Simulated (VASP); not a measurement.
# Density of states of SnAs

SnAs in the cubic space group Fm3̄m, with a = 5.719 Å. Calculated in VASP with the PBEsol functional (12 × 12 × 12 k-points). The cell was relaxed with PBEsol. Zero is the Fermi level.

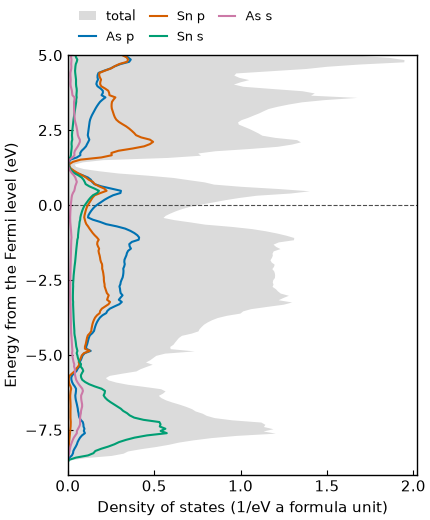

The density of states at the Fermi level is 0.74 per eV and formula unit. From about −8.5 eV up to zero the filled states follow one another without a break and hold 7 electrons a formula unit. The run's other 12 electrons a formula unit lie deeper. What lies between the atoms' spheres is in the total alone. Spin–orbit coupling is left out; with Sn in the crystal it would split and shift some of these bands.

Measured cost: 13 s on 2 MPI ranks of AMD EPYC 9R45 (Zen 5), shared host (VASP, SCF and DOS, PBEsol, SnAs, 2 atoms, k-mesh 12×12×12, cutoff 400 eV).
